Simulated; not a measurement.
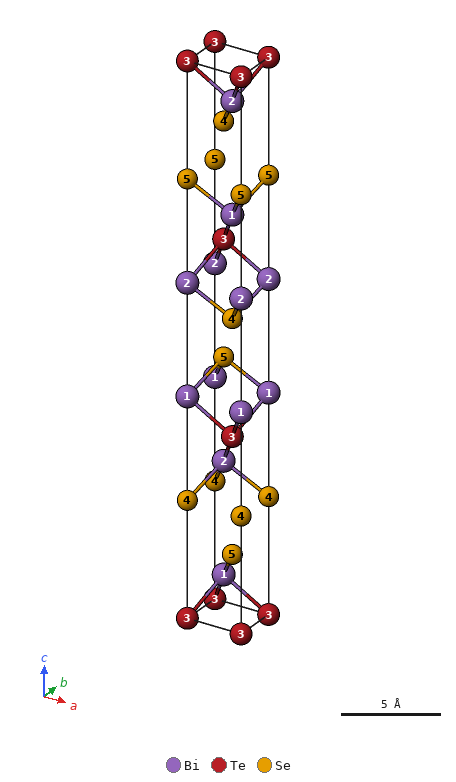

*The structure as given in the input (ball-and-stick view of the cell 3 times as large as that of the calculation, set on its symmetry axes, seen slightly off an axis; atoms are numbered from 1 in the order of the input).*

Near neighbours in the crystal (not all of them lie inside the picture): Bi has 3 Se at 2.93 Å and 3 Te at 3.06 Å; Te has 6 Bi at 3.06 Å; Se has 3 Bi at 2.93 Å.

**Geometry relaxation of Bi$_{2}$TeSe$_{2}$ (part 1 of 2)**

System: Bi$_{2}$TeSe$_{2}$ (R-3m, 5 atoms in the cell).
Method: DFT r2SCAN, scalar-relativistic, plane waves, PAW, no spin polarisation.

The structure derives from an entry of the Crystallography Open Database. Figures and captions count atoms from 1; the log counts them from 0 in places.

Input
```yaml
crystal:
  lattice:
    - [2.0915010839, 1.2075287138, 9.7123292659]
    - [-2.0915010839, 1.2075287138, 9.7123292659]
    - [0.0, -2.4150574276, 9.7123292659]
  atoms:
    - { symbol: Bi, position: [0.39806, 0.39806, 0.39806] }
    - { symbol: Bi, position: [0.60194, 0.60194, 0.60194] }
    - { symbol: Te, position: [0.0, 0.0, 0.0] }
    - { symbol: Se, position: [0.2116, 0.2116, 0.2116] }
    - { symbol: Se, position: [0.7884, 0.7884, 0.7884] }
basis:
  ecutwfc: 500
  ecutrho_ratio: 4
kpoints:
  mp_grid: { grid: [8, 8, 8] }
hamiltonian:
  xc: r2scan
scf:
  occupations: { method: gaussian, width: 0.05 }
output:
  forces: true
  stress: true
  eigenvalues: true
relax:
  f_tol: 0.02
  max_steps: 40
  cell: { stress_tol: 0.2, fix: [volume] }
```

Hardware: 8 threads of Intel Xeon (Sapphire Rapids), 32 GiB of memory available, shared host.

Launch command:
```bash
dft run input.yaml --threads 8 --pin off --max-ram 15360MiB --backend cpu --events-out ev --progress --plain --runs-dir out
```

What the program printed
```
basis.fft_grid_basis auto: the FFT boxes are laid along the combinations [[1, 0, -1], [0, 1, -1], [0, 0, 1]] of the cell's own vectors, 4.183, 4.183 and 10.008 Å long. The dense box has 32×32×75 points. Along the cell's own vectors, as sized, it would have 75×75×75, 5.49 times as many. Of the 12 symmetry operations that the crystal satisfies within crystal.symmetry.tolerance (time reversal apart; of a slab, those that keep its plane) the dense box along the cell's own vectors carries 12, and the one as laid loses 8 of those. basis.fft_grid_basis: typed keeps the cell's own vectors: state it where this run's energies or levels are differenced outside the engine with another run's, or held beside a run that keeps those vectors.
Engine: dft, x86_64-unknown-linux-gnu
Pseudopotentials: kind: paw
Pseudopotential: Bi, paw, valence charge 15, recommended cutoff 500 eV (meta_gga), Bi.paw
Pseudopotential: Te, paw, valence charge 16, recommended cutoff 500 eV (meta_gga), Te.paw
Pseudopotential: Se, paw, valence charge 16, recommended cutoff 500 eV (meta_gga), Se.paw
Functional definition: r2SCAN
  parameter k0 = 0.174
  parameter k1 = 0.065
  parameter a1 = 4.9479
  exchange = r2scan_x(k0 = k0, k1 = k1, a1 = a1)
  correlation = r2scan_c
Crystal: 5 atoms, lattice volume = 147.174 Å³
Basis set: ecut = 500 eV, 3737 PW (Γ), FFT grids on a1−a3, a2−a3, a3, exchange–correlation on 128×128×300 points (64 copies of the dense FFT grid, shifted against one another)
Bands: 47, of which v1, the nominal top of the filled ones, is band 39 counted from 1 (38 counted from 0)
Symmetry: 12 space group operations
Space group: R-3m (ITA 166), of the structure as read, at distance tolerance 5.3e-5 Å
k-points: 65 of 512
Non-local potential: Bi, projectors of the file, l = 0: 2, l = 1: 2, l = 2: 2, l = 3: 2
Non-local potential: Te, projectors of the file, l = 0: 2, l = 1: 2, l = 2: 2, l = 3: 2
Non-local potential: Se, projectors of the file, l = 0: 2, l = 1: 2, l = 2: 3, l = 3: 1
PAW form: soft (Blöchl's): semilocal exchange-correlation on the pseudo side does not see the compensation charge
PAW frozen core: Bi, regenerated for the run's functional (the file was generated under x = pbe(κ = 0.804, μ = 0.2195149727645171), c = pbe(β = 0.06672455060314922))
PAW frozen core: Te, regenerated for the run's functional (the file was generated under x = pbe(κ = 0.804, μ = 0.2195149727645171), c = pbe(β = 0.06672455060314922))
PAW frozen core: Se, regenerated for the run's functional (the file was generated under x = pbe(κ = 0.804, μ = 0.2195149727645171), c = pbe(β = 0.06672455060314922))
PAW one-centre angular grid: Bi, 590 points (default); XC on 160 Gauss nodes
PAW one-centre angular grid: Te, 590 points (default); XC on 160 Gauss nodes
PAW one-centre angular grid: Se, 590 points (default); XC on 160 Gauss nodes
Initial density: superposition of atomic densities (neutral atoms: chi_scale 0, normalization atom), corrected by the library's trained network
Initial wavefunctions: pseudopotential atomic-orbital guess
Functional: x = r2scan, c = r2scan; τ floored in thin density (d = 2e-4 eV/Å³)
SCF iter   1: F=—  HF=-42774.396071 eV  |F-HF|=—  |Δ(HF+E_count)|=         —  Δρ=4.76e-3  dr2=1.30e-1  dr2_τ=7.88e-3  ethr=1.77e-3  ⟨swp⟩=8.8  Hψ=13602  notcnv=0  defer=12
preconditioner: auto → Resta (q_TF=auto, 2.454 Å⁻¹)  ε∞=3.8  [insulator: Δε(μ)=0.800 eV  Ē_g=9.678 eV  σ=0.050 eV  W_gap=1.00  n_scr=42 (ndim 8)  ℏωp=16.2 eV  f_vac=0.036  D(μ)=0.00/eV (n_scr^D=0)  ε∞_Penn≈3.8]
SCF iter   2: F=—  HF=-42774.411531 eV  |F-HF|=—  |Δ(HF+E_count)|=   1.55e-2  Δρ=2.35e-3  dr2=2.54e-2  dr2_τ=1.28e-3  ethr=1.67e-4  ⟨swp⟩=3.3  Hψ=5212  notcnv=0  defer=104
SCF iter   3: F=—  HF=-42774.410120 eV  |F-HF|=—  |Δ(HF+E_count)|=   1.41e-3  Δρ=1.41e-3  dr2=2.92e-3  dr2_τ=5.18e-5  ethr=3.25e-5  ⟨swp⟩=2.2  Hψ=4015  notcnv=0  defer=104
SCF iter   4: F=—  HF=-42774.410695 eV  |F-HF|=—  |Δ(HF+E_count)|=   5.75e-4  Δρ=2.47e-4  dr2=8.99e-5  dr2_τ=5.86e-6  ethr=3.74e-6  ⟨swp⟩=2.0  Hψ=3748  notcnv=0  defer=104
SCF iter   5: F=—  HF=-42774.410832 eV  |F-HF|=—  |Δ(HF+E_count)|=   1.37e-4  Δρ=8.28e-5  dr2=9.17e-6  dr2_τ=2.44e-7  ethr=1.15e-7  ⟨swp⟩=2.0  Hψ=5486  notcnv=0  defer=104
SCF iter   6: F=—  HF=-42774.410837 eV  |F-HF|=—  |Δ(HF+E_count)|=   4.79e-6  Δρ=2.11e-5  dr2=8.45e-7  dr2_τ=3.39e-8  ethr=1.18e-8  ⟨swp⟩=2.0  Hψ=5486  notcnv=0  defer=104
SCF iter   7: F=-42774.410837 eV  HF=-42774.410837 eV  |F-HF|=5.84e-9  |Δ(HF+E_count)|=   3.15e-7  Δρ=6.01e-6  dr2=7.68e-8  dr2_τ=1.41e-9  ethr=1.28e-10  ⟨swp⟩=12.3  Hψ=16651  notcnv=0
SCF 1 converged in 7 iterations: F = -42774.410837 eV  dr2 = 7.68e-8
  greatest PAW one-centre occupation: 1.000 electrons in one spin orbital (limit 2), on the Se atom at site 4 (counted from 0), in its partial waves of l = 2
relax step   1: F+E_penalty+E_count = -42774.41083654 eV  Δ(F+E_penalty+E_count) = +0.000e0 eV  max|allowed force component| = 2.046e0 eV/Å  Δτ_max = 0.0000 Å  P = +3.802 GPa  Ω = 147.174 Å³  fix = [volume]  reactions: volume +3.802 GPa  (7 SCF iters, dr2 threshold 1.00e-7 eV, accepted)
Initial density: handed on by an earlier stage of this run
Initial wavefunctions: those handed on with the density
iter 1 solved again at ethr=2.54e-4 eV; its pass at ethr=3.10e-3 eV (dr2=1.98e-1 eV) is discarded
SCF iter   1: F=—  HF=-42773.847585 eV  |F-HF|=—  |Δ(HF+E_count)|=         —  Δρ=1.08e-2  dr2=1.99e-1  dr2_τ=2.20e0  ethr=2.54e-4  ⟨swp⟩=1.9  Hψ=14416  notcnv=0
preconditioner: auto → Resta (q_TF=auto, 2.454 Å⁻¹)  ε∞=3.8  [insulator: Δε(μ)=1.155 eV  Ē_g=9.764 eV  σ=0.050 eV  W_gap=1.00  n_scr=42 (ndim 8)  ℏωp=16.2 eV  f_vac=0.031  D(μ)=0.00/eV (n_scr^D=0)  ε∞_Penn≈3.8]
SCF iter   2: F=—  HF=-42774.770891 eV  |F-HF|=—  |Δ(HF+E_count)|=   9.23e-1  Δρ=3.79e-3  dr2=1.14e-1  dr2_τ=1.71e-3  ethr=2.54e-4  ⟨swp⟩=3.6  Hψ=5714  notcnv=0
SCF iter   3: F=—  HF=-42774.758263 eV  |F-HF|=—  |Δ(HF+E_count)|=   1.26e-2  Δρ=2.90e-3  dr2=1.74e-2  dr2_τ=4.70e-4  ethr=1.46e-4  ⟨swp⟩=3.0  Hψ=3958  notcnv=0  defer=1
SCF iter   4: F=—  HF=-42774.759588 eV  |F-HF|=—  |Δ(HF+E_count)|=   1.32e-3  Δρ=1.36e-3  dr2=3.81e-3  dr2_τ=9.23e-5  ethr=2.23e-5  ⟨swp⟩=2.0  Hψ=4368  notcnv=0  defer=23
SCF iter   5: F=—  HF=-42774.760638 eV  |F-HF|=—  |Δ(HF+E_count)|=   1.05e-3  Δρ=4.64e-4  dr2=5.29e-4  dr2_τ=1.10e-5  ethr=4.89e-6  ⟨swp⟩=3.0  Hψ=5531  notcnv=0  defer=23
SCF iter   6: F=—  HF=-42774.760678 eV  |F-HF|=—  |Δ(HF+E_count)|=   4.03e-5  Δρ=1.79e-4  dr2=6.81e-5  dr2_τ=6.29e-7  ethr=6.78e-7  ⟨swp⟩=2.0  Hψ=5536  notcnv=0  defer=23
SCF iter   7: F=—  HF=-42774.760802 eV  |F-HF|=—  |Δ(HF+E_count)|=   1.23e-4  Δρ=5.96e-5  dr2=9.76e-6  dr2_τ=8.71e-8  ethr=8.73e-8  ⟨swp⟩=2.9  Hψ=5667  notcnv=0  defer=23
SCF iter   8: F=—  HF=-42774.760802 eV  |F-HF|=—  |Δ(HF+E_count)|=   6.12e-8  Δρ=1.92e-5  dr2=1.56e-6  dr2_τ=4.79e-9  ethr=1.25e-8  ⟨swp⟩=2.9  Hψ=5362  notcnv=0  defer=23
SCF iter   9: F=-42774.760802 eV  HF=-42774.760802 eV  |F-HF|=2.77e-8  |Δ(HF+E_count)|=   1.06e-7  Δρ=4.65e-6  dr2=6.45e-8  dr2_τ=4.28e-10  ethr=6.41e-10  ⟨swp⟩=8.9  Hψ=13927  notcnv=0
SCF 2 converged in 9 iterations: F = -42774.760802 eV  dr2 = 6.45e-8
relax step   2: F+E_penalty+E_count = -42774.76080163 eV  Δ(F+E_penalty+E_count) = -3.500e-1 eV  max|allowed force component| = 5.400e-1 eV/Å  Δτ_max = 0.1971 Å  P = +4.485 GPa  Ω = 147.174 Å³  energy of the carried Pulay correction = +2.284e-16 eV  fix = [volume]  reactions: volume +4.485 GPa  (9 SCF iters, dr2 threshold 5.00e-7 eV, accepted)
Basis set: ecut = 500 eV, 3749 PW (Γ), FFT grids on a1−a3, a2−a3, a3, exchange–correlation on 128×128×300 points (64 copies of the dense FFT grid, shifted against one another)
iter 1 solved again at ethr=1.02e-4 eV; its pass at ethr=3.10e-3 eV (dr2=7.98e-2 eV) is discarded
SCF iter   1: F=—  HF=-42774.738126 eV  |F-HF|=—  |Δ(HF+E_count)|=         —  Δρ=6.60e-3  dr2=8.17e-2  dr2_τ=1.42e-1  ethr=1.02e-4  ⟨swp⟩=1.8  Hψ=13192  notcnv=0
preconditioner: auto → Resta (q_TF=auto, 2.454 Å⁻¹)  ε∞=3.9  [insulator: Δε(μ)=0.721 eV  Ē_g=9.587 eV  σ=0.050 eV  W_gap=1.00  n_scr=42 (ndim 8)  ℏωp=16.2 eV  f_vac=0.024  D(μ)=0.00/eV (n_scr^D=0)  ε∞_Penn≈3.9]
SCF iter   2: F=—  HF=-42774.803040 eV  |F-HF|=—  |Δ(HF+E_count)|=   6.49e-2  Δρ=3.03e-3  dr2=8.47e-3  dr2_τ=2.60e-4  ethr=1.02e-4  ⟨swp⟩=2.8  Hψ=4540  notcnv=0
SCF iter   3: F=—  HF=-42774.803530 eV  |F-HF|=—  |Δ(HF+E_count)|=   4.90e-4  Δρ=1.10e-3  dr2=1.48e-3  dr2_τ=5.91e-5  ethr=1.09e-5  ⟨swp⟩=2.0  Hψ=6073  notcnv=0
SCF iter   4: F=—  HF=-42774.804170 eV  |F-HF|=—  |Δ(HF+E_count)|=   6.40e-4  Δρ=3.58e-4  dr2=3.00e-4  dr2_τ=4.00e-6  ethr=1.89e-6  ⟨swp⟩=2.0  Hψ=6020  notcnv=0
SCF iter   5: F=—  HF=-42774.804396 eV  |F-HF|=—  |Δ(HF+E_count)|=   2.26e-4  Δρ=1.26e-4  dr2=4.45e-5  dr2_τ=6.49e-7  ethr=3.84e-7  ⟨swp⟩=2.0  Hψ=4120  notcnv=0
SCF iter   6: F=—  HF=-42774.804401 eV  |F-HF|=—  |Δ(HF+E_count)|=   5.03e-6  Δρ=3.87e-5  dr2=2.90e-6  dr2_τ=4.17e-8  ethr=5.71e-8  ⟨swp⟩=2.0  Hψ=4328  notcnv=0
SCF iter   7: F=-42774.804403 eV  HF=-42774.804402 eV  |F-HF|=1.50e-7  |Δ(HF+E_count)|=   1.46e-6  Δρ=1.42e-5  dr2=3.69e-7  dr2_τ=4.39e-9  ethr=6.41e-10  ⟨swp⟩=7.3  Hψ=15214  notcnv=0
SCF 3 converged in 7 iterations: F = -42774.804403 eV  dr2 = 3.69e-7
relax step   3: F+E_penalty+E_count = -42774.80440250 eV  Δ(F+E_penalty+E_count) = -4.360e-2 eV  max|allowed force component| = 1.153e-1 eV/Å  Δτ_max = 0.1238 Å  P = +2.620 GPa  Ω = 147.174 Å³  energy of the carried Pulay correction = -8.354e-18 eV  fix = [volume]  reactions: volume +2.620 GPa  (7 SCF iters, dr2 threshold 5.00e-7 eV, accepted)
iter 1 solved again at ethr=5.11e-6 eV; its pass at ethr=3.10e-3 eV (dr2=3.99e-3 eV) is discarded
SCF iter   1: F=—  HF=-42774.802273 eV  |F-HF|=—  |Δ(HF+E_count)|=         —  Δρ=1.24e-3  dr2=3.84e-3  dr2_τ=6.14e-3  ethr=5.11e-6  ⟨swp⟩=2.2  Hψ=13265  notcnv=0
preconditioner: auto → Resta (q_TF=auto, 2.454 Å⁻¹)  ε∞=3.8  [insulator: Δε(μ)=0.890 eV  Ē_g=9.638 eV  σ=0.050 eV  W_gap=1.00  n_scr=42 (ndim 8)  ℏωp=16.2 eV  f_vac=0.025  D(μ)=0.00/eV (n_scr^D=0)  ε∞_Penn≈3.8]
SCF iter   2: F=—  HF=-42774.806662 eV  |F-HF|=—  |Δ(HF+E_count)|=   4.39e-3  Δρ=5.59e-4  dr2=3.29e-4  dr2_τ=1.36e-5  ethr=4.92e-6  ⟨swp⟩=2.0  Hψ=4428  notcnv=0
SCF iter   3: F=—  HF=-42774.806785 eV  |F-HF|=—  |Δ(HF+E_count)|=   1.23e-4  Δρ=2.55e-4  dr2=7.59e-5  dr2_τ=1.88e-6  ethr=4.22e-7  ⟨swp⟩=2.0  Hψ=5328  notcnv=0
SCF iter   4: F=—  HF=-42774.806817 eV  |F-HF|=—  |Δ(HF+E_count)|=   3.16e-5  Δρ=7.21e-5  dr2=1.43e-5  dr2_τ=2.15e-7  ethr=9.73e-8  ⟨swp⟩=2.0  Hψ=5590  notcnv=0
SCF iter   5: F=—  HF=-42774.806821 eV  |F-HF|=—  |Δ(HF+E_count)|=   3.91e-6  Δρ=2.29e-5  dr2=1.06e-6  dr2_τ=1.97e-8  ethr=1.84e-8  ⟨swp⟩=2.1  Hψ=4165  notcnv=0
SCF iter   6: F=-42774.806821 eV  HF=-42774.806821 eV  |F-HF|=4.40e-8  |Δ(HF+E_count)|=   2.94e-7  Δρ=5.67e-6  dr2=4.51e-8  dr2_τ=1.54e-9  ethr=6.41e-10  ⟨swp⟩=6.6  Hψ=13301  notcnv=0
SCF 4 converged in 6 iterations: F = -42774.806821 eV  dr2 = 4.51e-8
relax step   4: F+E_penalty+E_count = -42774.80682128 eV  Δ(F+E_penalty+E_count) = -2.419e-3 eV  max|allowed force component| = 9.637e-3 eV/Å  Δτ_max = 0.0223 Å  P = +2.918 GPa  Ω = 147.174 Å³  energy of the carried Pulay correction = +5.570e-18 eV  fix = [volume]  reactions: volume +2.918 GPa  (6 SCF iters, dr2 threshold 5.00e-7 eV, accepted)
Initial wavefunctions: pseudopotential atomic-orbital guess (no wavefunctions were taken with the density)
iter 1 solved again at ethr=5.78e-8 eV; its pass at ethr=3.10e-3 eV (dr2=4.51e-5 eV) is discarded
SCF iter   1: F=—  HF=-42774.806561 eV  |F-HF|=—  |Δ(HF+E_count)|=         —  Δρ=1.18e-4  dr2=4.13e-7  dr2_τ=4.40e-8  ethr=5.78e-8  ⟨swp⟩=4.0  Hψ=23050  notcnv=0
preconditioner: auto → Resta (q_TF=auto, 2.454 Å⁻¹)  ε∞=3.8  [insulator: Δε(μ)=0.872 eV  Ē_g=9.636 eV  σ=0.050 eV  W_gap=1.00  n_scr=42 (ndim 8)  ℏωp=16.2 eV  f_vac=0.025  D(μ)=0.00/eV (n_scr^D=0)  ε∞_Penn≈3.8]
SCF iter   2: F=—  HF=-42774.806792 eV  |F-HF|=—  |Δ(HF+E_count)|=   2.31e-4  Δρ=5.94e-5  dr2=1.15e-7  dr2_τ=1.29e-6  ethr=5.29e-10  ⟨swp⟩=2.0  Hψ=4668  notcnv=0
SCF iter   3: F=—  HF=-42774.806827 eV  |F-HF|=—  |Δ(HF+E_count)|=   3.49e-5  Δρ=3.11e-6  dr2=2.57e-8  dr2_τ=3.05e-9  ethr=1.47e-10  ⟨swp⟩=2.1  Hψ=4072  notcnv=0
SCF iter   4: F=—  HF=-42774.806827 eV  |F-HF|=—  |Δ(HF+E_count)|=   6.24e-8  Δρ=1.09e-6  dr2=1.44e-9  dr2_τ=1.58e-10  ethr=3.29e-11  ⟨swp⟩=2.0  Hψ=5568  notcnv=0
SCF iter   5: F=-42774.806827 eV  HF=-42774.806827 eV  |F-HF|=6.62e-10  |Δ(HF+E_count)|=   2.63e-9  Δρ=3.94e-7  dr2=1.99e-10  dr2_τ=2.72e-11  ethr=1.03e-12  ⟨swp⟩=6.7  Hψ=12846  notcnv=0
SCF 5 converged in 5 iterations: F = -42774.806827 eV  dr2 = 1.99e-10
relax step   5: F+E_penalty+E_count = -42774.80682731 eV  Δ(F+E_penalty+E_count) = -6.026e-6 eV  max|allowed force component| = 9.591e-3 eV/Å  Δτ_max = 0.0000 Å  P = +2.919 GPa  Ω = 147.174 Å³  fix = [volume]  reactions: volume +2.919 GPa  stress off target by 7.81e-4 GPa on what of the cell is left free  SCF on the basis re-selected at this cell (its energy is not comparable with the rows above)  (5 SCF iters)
```

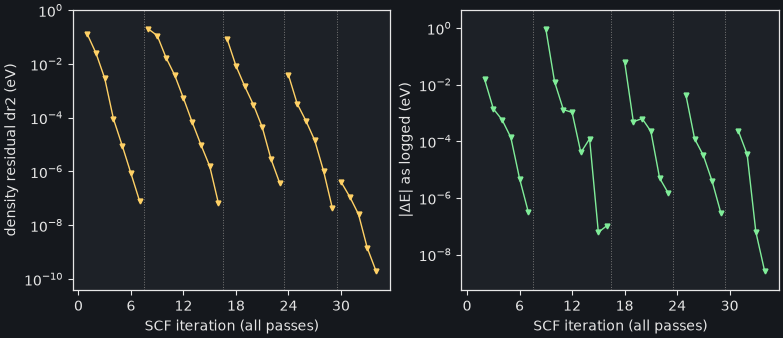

*Convergence of the self-consistent field: density residual dr2 and size of the energy change against the SCF iteration. The dotted lines part the SCF passes of the relaxation: geometry steps, rejected trials and re-solves on a re-selected basis.*

The 5 passes take 5 to 9 iterations each, 34 in all.

Run time: the r2SCAN fixed-volume relaxation behind this (5 atoms in its input) took 24 s (wall time) on 8 threads of Intel Xeon Platinum 8488C (Sapphire Rapids). The machine was shared, so the time is rough. The program was a development build.
